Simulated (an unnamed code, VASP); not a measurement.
# CdI2: VASP beside the unnamed code

Aim: how closely do two programs agree when they are given the same cell, functional and k mesh? The structure shown is the end of the VASP relaxation below.

Program: the unnamed code. Level of theory: plane waves, with VASP 6.6.1 beside it; single point at PBEsol and band structure at PBEsol. Results are calculated unless marked as measured.

## (1) The structure

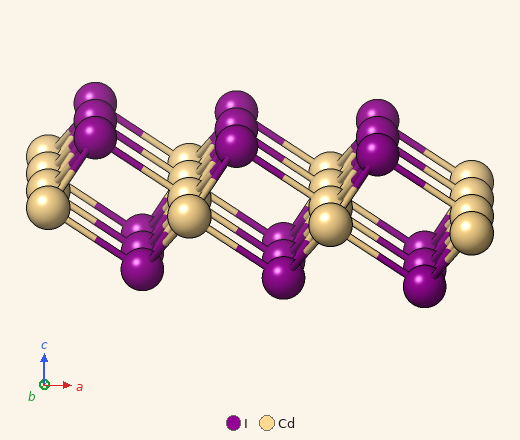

The starting structure, seen nearly edge on (iodine purple, cadmium orange). 3×3×1 cells are drawn. Some periodic images of atoms are drawn too.

The cell holds 3 atoms: 2 I and 1 Cd. Its edges and angles: a = 4.346 Å, b = 4.346 Å, c = 18.444 Å, α = 90.0°, β = 90.0°, γ = 120.0°. It derives from CdI2. As first built, before any earlier steps moved the atoms: kind sheets cut from a layered crystal; sheets 1. Vacuum lies along c.

As a file:

```xyz
3
Lattice="4.3463 0.0000 0.0000 -2.1732 3.7640 0.0000 0.0000 0.0000 18.4439" Properties=species:S:1:pos:R:3
I     0.0000    2.5094   10.8741
I     2.1732    1.2547    7.5694
Cd    0.0000    0.0000    9.2220
```

## (2) VASP: relaxation, PBEsol

This run makes the geometry at which the two programs are then compared.

Lines of VASP's logs that name or quote its potential files are left out.

Input file INCAR:

```
SYSTEM = CdI2
PREC = Normal
ENCUT = 300
EDIFF = 1E-05
NELM = 120
ISMEAR = 0
SIGMA = 0.05
LREAL = .FALSE.
ALGO = Fast
GGA = PS
NBANDS = 19
LORBIT = 11
LWAVE = .FALSE.
LCHARG = .FALSE.
KPAR = 2
IBRION = 2
NSW = 40
ISIF = 2
EDIFFG = -0.03
POTIM = 0.4
MAXMIX = 40
IDIPOL = 3
LDIPOL = .TRUE.
DIPOL = 0.5 0.5 0.5
```

Input file POSCAR:

```
CdI2
1.0
    4.3463284610      0.0000000000      0.0000000000
   -2.1731642310      3.7640308610      0.0000000000
    0.0000000000      0.0000000000     18.4438929012
I Cd
2 1
Direct
    0.3333333330      0.6666666670      0.5933613340
    0.6666666670      0.3333333330      0.4066386660
    0.0000000000      0.0000000000      0.4999806570
```

Input file KPOINTS:

```
Automatic mesh
0
Gamma
6 6 1
0 0 0
```

Potentials, in the order of the species: I and Cd (PBE family, release 64).

Started as:

```
$ mpirun -np 2 vasp_std
```

Numbers of over 12 decimals in the logs are rounded to 6 here.

Log:

```text
[banner, memory and clock lines left out]
running    2 mpi-ranks, on    1 nodes
 distrk:  each k-point on    1 cores,    2 groups
 distr:  one band on    1 cores,    1 groups

 POSCAR found type information on POSCAR I Cd
 POSCAR found :  2 types and       3 ions
|                                                                             |
|               ----> ADVICE to this user running VASP <----                  |
|                                                                             |
|     You enforced a specific xc type in the INCAR file but a different       |
|     [... a line on the potential file left out ...]
|     I HOPE YOU KNOW WHAT YOU ARE DOING!                                     |
|                                                                             |

 LDA part: xc-table for (Slater+PW92), standard interpolation
 POSCAR, INCAR and KPOINTS ok, starting setup
 FFT: planning ... GRIDC
 FFT: planning ... GRID_SOFT
 FFT: planning ... GRID
 WAVECAR not read
 entering main loop
       N       E                     dE             d eps       ncg     rms          rms(c)
DAV:   1     0.164086718178E+03    0.16409E+03   -0.70783E+03   269   0.663E+02
DAV:   2     0.659885541599E+01   -0.15749E+03   -0.15391E+03   378   0.181E+02
DAV:   3    -0.633103322024E+01   -0.12930E+02   -0.12895E+02   313   0.631E+01
DAV:   4    -0.666452013119E+01   -0.33349E+00   -0.33341E+00   374   0.974E+00
DAV:   5    -0.666704292112E+01   -0.25228E-02   -0.25228E-02   350   0.897E-01    0.555E+00
RMM:   6    -0.633293002456E+01    0.33411E+00   -0.58985E-01   266   0.436E+00    0.473E+00
RMM:   7    -0.629994277408E+01    0.32987E-01   -0.17669E-01   266   0.180E+00    0.180E+00
RMM:   8    -0.629667498212E+01    0.32678E-02   -0.11983E-02   266   0.858E-01    0.299E-01
RMM:   9    -0.629667842416E+01   -0.34420E-05   -0.16616E-03   266   0.257E-01    0.102E-01
RMM:  10    -0.629678563133E+01   -0.10721E-03   -0.28650E-04   274   0.102E-01    0.234E-02
RMM:  11    -0.629686210049E+01   -0.76469E-04   -0.53691E-05   228   0.487E-02    0.119E-02
RMM:  12    -0.629691174973E+01   -0.49649E-04   -0.13617E-05   184   0.225E-02    0.966E-03
RMM:  13    -0.629695511466E+01   -0.43365E-04   -0.49226E-06   176   0.120E-02    0.562E-03
RMM:  14    -0.629696410762E+01   -0.89930E-05   -0.14115E-06   135   0.670E-03
   1 F= -.62969641E+01 E0= -.62969641E+01  d E =-.629696E+01
[...]
2 F= -.63041170E+01 E0= -.63041170E+01  d E =-.715286E-02
[...]
3 F= -.63151098E+01 E0= -.63151098E+01  d E =-.181457E-01
[...]
4 F= -.63177538E+01 E0= -.63177538E+01  d E =-.207897E-01
 curvature:  -1.64 expect dE=-0.127E-02 dE for cont linesearch -0.127E-02
 ZBRENT: bracketing found
 ZBRENT: interpolating
 opt :   5.7000  next Energy=    -6.319926 (dE=-0.230E-01)
 bond charge predicted
       N       E                     dE             d eps       ncg     rms          rms(c)
DAV:   1    -0.631731046729E+01    0.44276E-03   -0.71588E-01   266   0.335E+00    0.362E-01
RMM:   2    -0.631959776066E+01   -0.22873E-02   -0.24540E-02   266   0.766E-01    0.979E-02
RMM:   3    -0.631982913363E+01   -0.23137E-03   -0.25998E-03   251   0.306E-01    0.478E-02
RMM:   4    -0.631988380455E+01   -0.54671E-04   -0.56180E-04   237   0.150E-01    0.448E-02
RMM:   5    -0.631988708666E+01   -0.32821E-05   -0.11870E-04   233   0.697E-02    0.291E-02
RMM:   6    -0.631988611745E+01    0.96921E-06   -0.23615E-05   180   0.305E-02
   5 F= -.63198861E+01 E0= -.63198861E+01  d E =-.229220E-01
 curvature:  -2.80 expect dE=-0.223E-05 dE for cont linesearch -0.194E-05
 trial: gam=-0.00937 g(F)=  0.797E-06 g(S)=  0.000E+00 ort = 0.732E-04 (trialstep = 0.194E+01)
 search vector abs. value=  0.104E-06
 reached required accuracy - stopping structural energy minimisation
```

OUTCAR, selected parts (step 2):

```text
ion  position               nearest neighbor table
   1  0.333  0.667  0.593-   3 3.04   3 3.04   3 3.04
   2  0.667  0.333  0.407-   3 3.04   3 3.04   3 3.04
   3  0.000  0.000  0.500-   2 3.04   2 3.04   2 3.04   1 3.04   1 3.04   1 3.04

  LATTYP: Found a hexagonal cell.
 ALAT       =     4.3463284610
 C/A-ratio  =     4.2435570774

 Subroutine GETGRP returns: Found  6 space group operations
 (whereof  6 operations were pure point group operations)

The static configuration has the point symmetry C_3v.

 Found      7 irreducible k-points:

   k-points           NKPTS =      7   k-points in BZ     NKDIM =      7   number of bands    NBANDS=     19

   dimension x,y,z NGX =    18 NGY =   18 NGZ =   80
   dimension x,y,z NGXF=    36 NGYF=   36 NGZF=  160

   ENCUT  =  300.0 eV  22.05 Ry    4.70 a.u.   6.14  6.14 26.05*2*pi/ulx,y,z

   NELECT =      26.0000    total number of electrons

 k-points in reciprocal lattice and weights: Automatic mesh
   0.00000000  0.00000000  0.00000000       0.028
   0.16666667 -0.00000000  0.00000000       0.167
   0.33333333 -0.00000000  0.00000000       0.167
   0.50000000 -0.00000000  0.00000000       0.083
   0.16666667  0.16666667  0.00000000       0.167
   0.33333333  0.16666667  0.00000000       0.333
   0.33333333  0.33333333  0.00000000       0.056

 dipolmoment           0.000000      0.000000     -0.000103 electrons x Angstroem

 average (electrostatic) potential at core
       1 -97.9924       2 -97.9911       3 -43.9027

 E-fermi :  -3.3484

 k-point     1 :       0.0000    0.0000    0.0000
  band No.  band energies     occupation
    ...
      9      -4.1282      2.00000
     10      -3.8743      2.00000
     11      -3.8743      2.00000
     12      -3.6049      2.00000
     13      -3.6049      2.00000
     14      -0.7925      0.00000
     15       0.7883      0.00000
     16       2.5337      0.00000
     17       2.5372      0.00000
     18       2.5373      0.00000
    ...

 k-point     2 :       0.1667   -0.0000    0.0000
  band No.  band energies     occupation
    ...
      9      -4.7893      2.00000
     10      -4.2285      2.00000
     11      -4.1802      2.00000
     12      -4.0289      2.00000
     13      -3.5696      2.00000
     14      -0.2988      0.00000
     15       1.4463      0.00000
     16       2.1986      0.00000
     17       2.7717      0.00000
     18       2.9569      0.00000
    ...

 k-point     3 :       0.3333   -0.0000    0.0000
  band No.  band energies     occupation
    ...
      9      -5.8462      2.00000
     10      -4.8103      2.00000
     11      -4.7226      2.00000
     12      -3.8864      2.00000
     13      -3.6457      2.00000
     14      -0.6733      0.00000
     15       1.6422      0.00000
     16       2.7960      0.00000
     17       3.4111      0.00000
     18       3.4794      0.00000
    ...

  Total       -0.9378751     -0.9378751      0.0094211      0.0000000     -0.0000000      0.0000000
  in kB       -4.9799761     -4.9799761      0.0500247      0.0000000     -0.0000000      0.0000000
  external PRESSURE =      -3.3033091 kB  Pullay stress =       0.0000000 kB

  energy-cutoff  :      300.00
  volume of cell :      301.74
      direct lattice vectors                 reciprocal lattice vectors
     4.346328461  0.000000000  0.000000000     0.230079252  0.132836318  0.000000000
    -2.173164231  3.764030861  0.000000000     0.000000000  0.265672636  0.000000000
     0.000000000  0.000000000 18.443892901     0.000000000  0.000000000  0.054218489

 POSITION                                       TOTAL-FORCE (eV/Angst)
 -----------------------------------------------------------------------------------
     -0.00000      2.50935     10.87409        -0.000000     -0.000000     -0.002343
      2.17316      1.25468      7.56937        -0.000000     -0.000000      0.003663
     -0.00000      0.00000      9.22202         0.000000      0.000000     -0.001320
 -----------------------------------------------------------------------------------
    total drift:                               -0.000000      0.000000      0.000301

  FREE ENERGIE OF THE ION-ELECTRON SYSTEM (eV)
  ---------------------------------------------------
  free  energy   TOTEN  =        -6.3198861175 eV

  energy  without entropy=       -6.3198861174  energy(sigma->0) =       -6.31988612

 reached required accuracy - stopping structural energy minimisation

 vacuum level on the upper side and lower side of the slab         2.860         2.861

 total charge
# of ion       s       p       d       tot
------------------------------------------
    1        1.512   2.758   0.013   4.282
    2        1.512   2.758   0.013   4.282
    3        0.385   0.238   9.543  10.167
--------------------------------------------------
tot          3.409   5.753   9.569  18.730

[... 3 further parts left out ...]
```

## (3) the unnamed code: single point, PBEsol

The unnamed code runs on its default PAW (the set named soft_2) files.

The same cell, functional, mesh and smearing now go to the unnamed code, which takes its cutoff from its data sets.

Input file input.yaml:

```yaml
crystal:
  lattice:
    - [4.34632846, 0.0, 0.0]
    - [-2.17316423, 3.76403086, 0.0]
    - [0.0, 0.0, 18.4438929]
  atoms:
    - { symbol: I, position: [0.33333333, 0.66666667, 0.58957689] }
    - { symbol: I, position: [0.66666667, 0.33333333, 0.41040001] }
    - { symbol: Cd, position: [0.0, 0.0, 0.50000376] }
hamiltonian:
  xc: pbesol
  pseudopotentials: { kind: paw }
kpoints:
  mp_grid: { grid: [6, 6, 1] }
scf:
  occupations: { method: gaussian, width: 0.05 }
  n_extra_bands: 4
efield:
  axis: 3
  dipole_correction: true
  ramp_width: 0.04
output:
  forces: true
  eigenvalues: true
  write_density: true
  write_potential: true
  elf: true
  volumetric_format: npy
```

Started as:

```
$ dft run input.yaml --threads 2 --pin off --max-ram 4608MiB --backend cpu --events-out ev --progress --plain --runs-dir out
```

Log:

```text
scf.n_extra_bands = 4 over 27 filled bands (N_el = 54.0): the run solves 31 bands
Engine: dft, aarch64-unknown-linux-gnu
Pseudopotentials: kind: paw
Pseudopotential: I, paw, valence charge 17, recommended cutoff 420 eV (normal), I.paw
Pseudopotential: Cd, paw, valence charge 20, recommended cutoff 420 eV (normal), Cd.paw
Functional definition: PBEsol
  exchange = pbesol_x
  correlation = pbesol_c
Crystal: 3 atoms, lattice volume = 301.737 Å³
Basis set: ecut = 420 eV, 5935 PW (Γ), exchange–correlation on 60×60×250 points (8 copies of the dense FFT grid, shifted against one another)
Bands: 31, of which v1, the nominal top of the filled ones, is band 27 counted from 1 (26 counted from 0)
Symmetry: 6 space group operations
Space group: P3m1 (ITA 156), of the structure as read, at distance tolerance 6.7e-5 Å
k-points: 7 of 36 (time reversal used)
Non-local potential: I, projectors of the file, l = 0: 2, l = 1: 2, l = 2: 2, l = 3: 2
Non-local potential: Cd, projectors of the file, l = 0: 3, l = 1: 2, l = 2: 2, l = 3: 1
PAW form: soft (Blöchl's): semilocal exchange-correlation on the pseudo side does not see the compensation charge
PAW frozen core: I, regenerated for the run's functional, and the local potential with it (the file was generated under x = pbe(κ = 0.804, μ = 0.219515), c = pbe(β = 0.066725))
PAW frozen core: Cd, regenerated for the run's functional, and the local potential with it (the file was generated under x = pbe(κ = 0.804, μ = 0.219515), c = pbe(β = 0.066725))
PAW one-centre angular grid: I, 590 points (default); XC on 64 Gauss nodes
PAW one-centre angular grid: Cd, 590 points (default); XC on 64 Gauss nodes
Initial density: superposition of atomic densities (neutral atoms: chi_scale 0, normalization atom), corrected by the library's trained network
Initial wavefunctions: pseudopotential atomic-orbital guess
Functional: x = pbesol(κ = 0.804, μ = 0.123457), c = pbesol(β = 0.046)
SCF iter   1: F=—  HF=-23050.270073 eV  |F-HF|=—  |Δ(HF+E_count)|=         —  Δρ=2.00e-3  dr2=1.66e-2  ethr=1.77e-3  p=0.000 e·Å  D=6.40e-5 V/Å  ΔV_dip=-0.00 eV  dr2_dipole=6.97e-8  V_vac-E_F(+/−)=5.34/5.34 eV  ⟨swp⟩=13.3  Hψ=1218  notcnv=0
efield: sawtooth ramp at fractional position 0.9800 (placed from the atoms, in the widest stretch of the axis that holds none; the zero of the levels goes with the place), width 0.0400; the density the first Hamiltonian is built on has a dipole p = 0.000 e·Å; the dipole correction subtracts the counter field D = 6.40e-5 V/Å, which shifts the + side's vacuum level by -0.00 eV against the − side's; the planar-averaged density in the ramp window peaks in size at 3.2e-5 e/Å³
preconditioner: auto → Resta (q_TF=auto, 2.048 Å⁻¹)  ε∞=2.1  [insulator: Δε(μ)=2.528 eV  Ē_g=10.576 eV  σ=0.050 eV  W_gap=1.00  n_scr=54 (ndim 8)  ℏωp=10.9 eV  f_vac=0.642  D(μ)=0.00/eV (n_scr^D=0)  ε∞_Penn≈2.1  vacuum switching on, ρ_ref=8.1e-3 e/Å³]
SCF iter   2: F=—  HF=-23050.265193 eV  |F-HF|=—  |Δ(HF+E_count)|=   4.88e-3  Δρ=7.23e-4  dr2=1.37e-3  ethr=3.07e-5  p=0.000 e·Å  D=1.36e-4 V/Å  ΔV_dip=-0.00 eV  dr2_dipole=1.90e-7  V_vac-E_F(+/−)=5.26/5.27 eV  ⟨swp⟩=2.9  Hψ=402  notcnv=0
SCF iter   3: F=—  HF=-23050.265432 eV  |F-HF|=—  |Δ(HF+E_count)|=   2.39e-4  Δρ=2.52e-4  dr2=1.43e-4  ethr=2.53e-6  p=-0.000 e·Å  D=-3.61e-5 V/Å  ΔV_dip=0.00 eV  dr2_dipole=3.05e-7  V_vac-E_F(+/−)=5.23/5.23 eV  ⟨swp⟩=3.3  Hψ=358  notcnv=0
SCF iter   4: F=—  HF=-23050.265546 eV  |F-HF|=—  |Δ(HF+E_count)|=   1.13e-4  Δρ=5.53e-5  dr2=1.25e-5  ethr=2.65e-7  p=0.000 e·Å  D=2.56e-4 V/Å  ΔV_dip=-0.00 eV  dr2_dipole=1.24e-6  V_vac-E_F(+/−)=5.21/5.22 eV  ⟨swp⟩=2.0  Hψ=268  notcnv=0
SCF iter   5: F=—  HF=-23050.265576 eV  |F-HF|=—  |Δ(HF+E_count)|=   3.03e-5  Δρ=1.95e-5  dr2=6.20e-6  ethr=2.31e-8  p=-0.000 e·Å  D=-1.86e-4 V/Å  ΔV_dip=0.00 eV  dr2_dipole=2.04e-6  V_vac-E_F(+/−)=5.21/5.21 eV  ⟨swp⟩=2.1  Hψ=313  notcnv=0
SCF iter   6: F=—  HF=-23050.265575 eV  |F-HF|=—  |Δ(HF+E_count)|=   6.66e-7  Δρ=8.99e-6  dr2=3.07e-7  ethr=1.15e-8  p=0.000 e·Å  D=9.86e-5 V/Å  ΔV_dip=-0.00 eV  dr2_dipole=3.98e-8  V_vac-E_F(+/−)=5.21/5.21 eV  ⟨swp⟩=2.0  Hψ=242  notcnv=0
SCF iter   7: F=-23050.265576 eV  HF=-23050.265576 eV  |F-HF|=4.65e-8  |Δ(HF+E_count)|=   6.31e-7  Δρ=2.81e-6  dr2=2.47e-8  ethr=1.85e-10  p=0.000 e·Å  D=6.27e-5 V/Å  ΔV_dip=-0.00 eV  dr2_dipole=2.38e-11  V_vac-E_F(+/−)=5.21/5.21 eV  ⟨swp⟩=16.3  Hψ=1714  notcnv=0
SCF 1 converged in 7 iterations: F = -23050.265576 eV  dr2 = 2.47e-8
  greatest PAW one-centre occupation: 1.000 electrons in one spin orbital (limit 2), on the Cd atom at site 2 (counted from 0), in its partial waves of l = 0
WARN: The output density's exchange-correlation potential varies sharply where the density is thin. Do not read a vacuum level from v_tot or v_xc, or from such a field of the output density. On a cell that repeats whose density bears no net charge and no dipole along the vacuum's axis use v_es (v_loc + v_h of the components); under efield.dipole_correction with no amplitude use v_es + v_field, which holds any externa [...]
SCF converged after 7 iterations
Free energy (F): -23050.265576 eV
Harris-Foulkes:  -23050.265576 eV  (|F-HF|=4.65e-8)
Internal energy: -23050.265576 eV  (E = F + TS)
E sigma→0 (E₀):  -23050.265576 eV
Fermi energy:    -0.798735 eV
Dipole field:    D = 0.000057 V/Å  (p = 0.000096 e·Å, saw-weighted, corrected)
Work function:   Φ+ = 5.2115 eV   Φ− = 5.2125 eV
Levels:          The Fermi level and band energies are counted from a zero that moves with the ramp; work functions are not
--- Per-component energies (eV) ---
  E_band       = -1693.476184
  E_kinetic    = 881.852117
  E_local      = -34325.064598  (includes V_loc(G=0)·N_el)
  E_nonlocal   = -140.168038
  E_hartree    = 16870.265884
  E_xc         = -428.051132
  E_vxc        = -475.518150  (∫ρ·V_xc dr)
  E_paw        = -13487.883365  (= ΣΔE_a)
  E_vpaw       = -1375.097306  (= ΣTr[D̂ρ^β])
  E_aug_tail   = 0.000062  (compensation charges beyond the density's cutoff)
  E_efield     = 0.000000  (sawtooth field / dipole correction)
  E_vefield    = -0.000000  (∫n·V_field dr)
  E_ewald      = 7577.617252
  E_core_change = 1.166244  (= ΣΔE_core)
  E_smearing   = -0.000000  (= −TS)
  E_closure    = -0.000000  (closes the sum)
  Σ components = -23050.265576   (vs F -23050.265576, Δ=0.00e0)
--- Forces (eV/Å), atoms counted from 1 ---
  atom   1  I     -0.00000000     0.00000000    -0.02877905
  atom   2  I      0.00000000    -0.00000000     0.03028029
  atom   3  Cd    -0.00000000     0.00000000    -0.00150463
  max |Σ_I F_I| component: 3.39e-6 eV/Å
--- Band table (eV; the first three rows and the last of 7) ---
  k-point 0: bands = [... 23 lower, -2.3844, -2.3844, -2.1109, -2.1109, 0.7153, 2.2889, 4.0533, 4.0533]
  k-point 1: bands = [... 23 lower, -2.7349, -2.6861, -2.5391, -2.0775, 1.2070, 2.9500, 3.7033, 4.2739]
  k-point 2: bands = [... 23 lower, -3.3165, -3.2268, -2.3944, -2.1527, 0.8329, 3.1453, 4.3055, 4.9285]
  k-point 6: bands = [... 23 lower, -4.2870, -3.8880, -2.4753, -2.4749, 1.2002, 4.3435, 4.3441, 5.5603]
```

The job ended after 3.9 s (2 threads of Arm Neoverse V1, shared host; peak memory 0.47 GiB).

In the SCF lines HF is the Harris–Foulkes energy and dr2 the Hartree energy of the density residual, in eV; the loop may stop once dr2 is under the threshold and the program's other checks hold. Hψ counts applications of the Hamiltonian.

## (4) Side by side

Known differences besides the PAW data sets themselves: the data sets hold 54 valence electrons in the unnamed code (default PAW (the set named soft_2) files) and 26 in VASP; the cutoff is 420 eV in the unnamed code and 300 eV in VASP (PREC = Normal); the unnamed code makes its cores anew for this functional, VASP keeps those of its PBE data sets; VASP leaves aspherical gradient terms in its spheres out (LASPH is not set), the unnamed code keeps them. Total energies have different zeros and are not compared.

The two programs side by side:

| quantity | unnamed code | VASP | difference |
| --- | --- | --- | --- |
| gap on the k mesh (eV) | 2.557 | 2.543 | +0.014 |

At this near-relaxed geometry the largest component of a force difference is 27 meV/Å.

## (5) Looking for the cause

The difference is large enough to ask for its cause, so further runs change the set-up of one program at a time, as the table lists.

| run | r.m.s. force difference (meV/Å) |
| --- | --- |
| as above | 13 |
| cores kept as stored, as VASP does, whose cores stay as stored | 12 |
| unnamed code's larger PAW set (cutoff 620 eV) | 12 |
| norm-conserving potentials (cutoff 1388 eV) | 12 |

Wall times of the further runs, in the table's order: the unnamed code 3.5 s, the unnamed code 6 s and the unnamed code 14 s, on 2 threads of Arm Neoverse V1, shared host.

(Part 1 of 2 ends here.)

[Lines on the potential files, build, host, timing and source positions are cut from VASP's logs without a mark.]

[Logs are printed without paths, hosts, clocks, repeated set-up lines and the standing remarks that a program may print on its own settings, such as how far it seeks lower states.]

[Hosts, paths, dates, database ids (printed as entryN), source tags and the programs' standing remarks are cut or masked in the printed files.]
